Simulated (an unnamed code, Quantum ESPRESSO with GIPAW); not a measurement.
# 11B NMR of Boron, calculated, part 2 of 2

What would the 11B NMR spectrum of Boron look like, and which site gives which line?

Quantum ESPRESSO with GIPAW; PBEsol.

So far. Step 3 (Magnetic response): In this run the largest span is that of B(1) (site symmetry m), with principal values 58.7, 79.2 and 94.8 ppm.

## Step 4: Electric field gradients

Level of this step: DFT, PBEsol, plane-wave PAW, default files, scalar-relativistic, field gradients (unnamed code).

11B has a quadrupole moment, which couples to the field gradient and broadens the lines. The gradient is a property of the ground-state density and needs no response; it is taken from a second code that counts the whole PAW charge. C_Q = eQV_zz/h, with Q = 0.04059 barn for 11B.

This step: DFT, PBEsol, plane-wave PAW, default files (PAW set soft_2), scalar-relativistic, field gradients (unnamed code), on the same atoms.

File input.yaml:

```yaml
crystal:
  lattice:
    - [2.45895, 1.4196754444, 4.1935]
    - [-2.45895, 1.4196754444, 4.1935]
    - [0.0, -2.8393508888, 4.1935]
  atoms:
    - { symbol: B, position: [0.7792907214, 0.7792907214, 0.3689088723] }
    - { symbol: B, position: [0.3689088723, 0.7792907214, 0.7792907214] }
    - { symbol: B, position: [0.7792907214, 0.3689088723, 0.7792907214] }
    - { symbol: B, position: [0.6310911277, 0.2207092786, 0.2207092786] }
    - { symbol: B, position: [0.2207092786, 0.2207092786, 0.6310911277] }
    - { symbol: B, position: [0.2207092786, 0.6310911277, 0.2207092786] }
    - { symbol: B, position: [0.9898148141, 0.9898148141, 0.3455724195] }
    - { symbol: B, position: [0.3455724195, 0.9898148141, 0.9898148141] }
    - { symbol: B, position: [0.9898148141, 0.3455724195, 0.9898148141] }
    - { symbol: B, position: [0.6544275805, 0.0101851859, 0.0101851859] }
    - { symbol: B, position: [0.0101851859, 0.0101851859, 0.6544275805] }
    - { symbol: B, position: [0.0101851859, 0.6544275805, 0.0101851859] }
kpoints:
  mp_grid: { grid: [5, 5, 5] }
scf:
  occupations: { method: fixed }
hamiltonian:
  xc: pbesol
output:
  forces: false
  stress: false
  efg: { quadrupole_moments_barn: { B: 0.04059 } }
```

Started as:

```
$ dft run input.yaml --threads 4 --pin off --max-ram 8192MiB --backend cpu --events-out ev --progress --plain --runs-dir out
```

Output:

```text
[... set-up, SCF cycles and energies left out ...]
--- PAW observables at the nuclei: V_zz in 10²¹ V/m², potentials from the cell's mean, atoms counted from 1 ---
  atom   1  B  V_zz =    +0.815164   η = 0.4356   by run symmetry: allowed   C_q = +0.8001 MHz
  atom   2  B  V_zz =    +0.815164   η = 0.4356   by run symmetry: allowed   C_q = +0.8001 MHz
  atom   3  B  V_zz =    +0.815164   η = 0.4356   by run symmetry: allowed   C_q = +0.8001 MHz
  atom   4  B  V_zz =    +0.815164   η = 0.4356   by run symmetry: allowed   C_q = +0.8001 MHz
  atom   5  B  V_zz =    +0.815164   η = 0.4356   by run symmetry: allowed   C_q = +0.8001 MHz
  atom   6  B  V_zz =    +0.815164   η = 0.4356   by run symmetry: allowed   C_q = +0.8001 MHz
  atom   7  B  V_zz =    -1.423156   η = 0.2095   by run symmetry: allowed   C_q = -1.3968 MHz
  atom   8  B  V_zz =    -1.423156   η = 0.2095   by run symmetry: allowed   C_q = -1.3968 MHz
  atom   9  B  V_zz =    -1.423156   η = 0.2095   by run symmetry: allowed   C_q = -1.3968 MHz
  atom  10  B  V_zz =    -1.423156   η = 0.2095   by run symmetry: allowed   C_q = -1.3968 MHz
  atom  11  B  V_zz =    -1.423156   η = 0.2095   by run symmetry: allowed   C_q = -1.3968 MHz
  atom  12  B  V_zz =    -1.423156   η = 0.2095   by run symmetry: allowed   C_q = -1.3968 MHz
[the lines on potentials at the nuclei are left out]
```

Wall time 2 s (4 threads of Arm Neoverse V2, shared host); peak memory 0.36 GiB.

gipaw.x (job efg) gives them too; on PAW files it lacks the augmentation charge of neighbouring atoms. V_zz in 10²¹ V/m²:

```csv
site,unnamed code,gipaw.x,"η_Q, first","η_Q, second"
B(1),0.815,0.835,0.44,0.41
B(2),-1.423,-1.593,0.21,0.20
```

Among gradients over 0.05 the ratio is farthest from one on B(2), by 12 %; the first column is used below.

Among nuclei of half-integer spin the second-order effect is largest for 11B on B(2) (spin 3/2, C_Q -1.40 MHz): at 9.4 T it moves the centre of gravity of the MAS line by -3.0 ppm from δ_iso, and by a quarter of that at twice the field, by δ_Q = −(3/40)(C_Q/ν0)²(1 + η²/3)[I(I+1) − 3/4]/[I²(2I−1)²] × 10⁶ ppm with ν0 = 128.4 MHz.

## Step 5: From shieldings to shifts

A shielding is counted from the bare nucleus and a shift from a reference compound, with the opposite sign. A fitted line does better than one reference, as its slope takes up part of the functional's error.

Reference lines, from the same functional and files: 11B: δ = (95.3 − σ) / 1.024, zero at BF3.Et2O, fitted to 5 measured values, from BN, Ca(BH4)2, CaSi2B2O8 and LiBH4, with a scatter of 1.9 ppm r.m.s., with σ taken with the shape term of a sphere (12.7 ppm here). Kinds of site that fitted badly were split off after the misses were seen, so the scatter is that of the points kept.

Covalently bonded atoms count as neighbours within 1.18 times the sum of their radii. Otherwise a cation's neighbours lie within 1.2 times its shortest bond (1.3 for large cations, each anion's radius taken off where they differ), and an anion's are the cations that count it.

```csv
site,atom no.,atoms in cell,surroundings,bonds (Å),δ_iso (ppm),C_Q (MHz),η_Q
B(1),1,6,7 B neighbours,1.78 to 2.02,4.9,0.80,0.44
B(2),7,6,6 B neighbours,1.68 to 1.80,2.2,-1.40,0.21
```

By surroundings the B shifts are 6-coordinate: 2.2; 7-coordinate: 4.9 ppm.

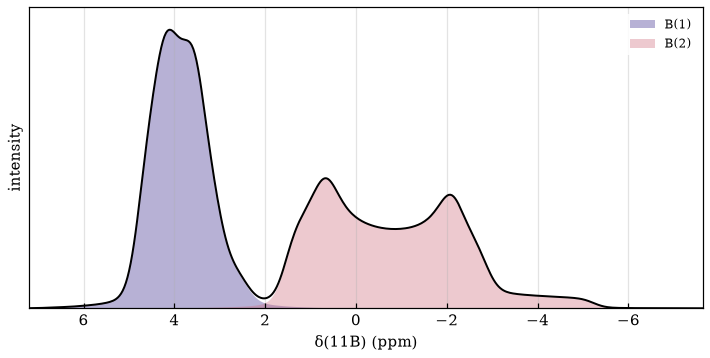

Simulated spectrum: 11B fast MAS, 9.4 T (128.4 MHz), central transition to second order, lines broadened by 0.5 ppm; rigid lattice, with dipolar and J couplings and satellite transitions left out. Most prominent maxima (ppm: height): 4.11: 1.00, 0.68: 0.47, -2.08: 0.41.

## Step 6: Result

Each row names what was changed: another cell volume at fixed fractional coordinates shows the pull of bond length; non-relativistic files show the scalar-relativistic share.

Changes of σ_iso (ppm) against the run above (PBEsol, cutoffs 55 and 330 Ry, mesh 5×5×5).

```csv
run,f-sum miss,B(1),B(2)
volume × 0.960,0.053,+1.0,+0.3
non-relativistic files,0.053,-0.0,-0.1
```

The largest move is +1.0 ppm, on B(1), from volume × 0.960.

## Step 7: Outcome

| Property | Result |
| --- | --- |
| 11B shift | 4.9, 2.2 ppm |
| 11B size of C_Q | 0.80, 1.40 MHz |

11B has 2 sites, in the ratio 1:1: B(1) (7 B neighbours) at a shift of 4.9 and B(2) (6 B neighbours) at a shift of 2.2 ppm. A finer mesh and a higher cutoff were not carried through on these files. This build of gipaw.x prints that it is not audited and that its numbers are no references by themselves. It also reports spline_ps as false although the input sets it; why was not traced. The sphere term behind these shifts is unreliable in hexagonal and trigonal cells, by up to a few ppm.

[Banner, clock, file and message-heading lines were taken out of the pw.x and gipaw.x logs.]

[Logs are printed without paths, hosts, clocks, repeated set-up lines and the standing remarks that a program may print on its own settings, such as how far it seeks lower states.]

[Hosts, paths, dates, database ids (printed as entryN), source tags and the programs' standing remarks are cut or masked in the printed files.]

[Where no reference line passes its bar on scatter, no shift is given, so a measured shift of this compound may stand uncompared.]

[This study's Quantum ESPRESSO runs used a patched development version (8.0dev).]
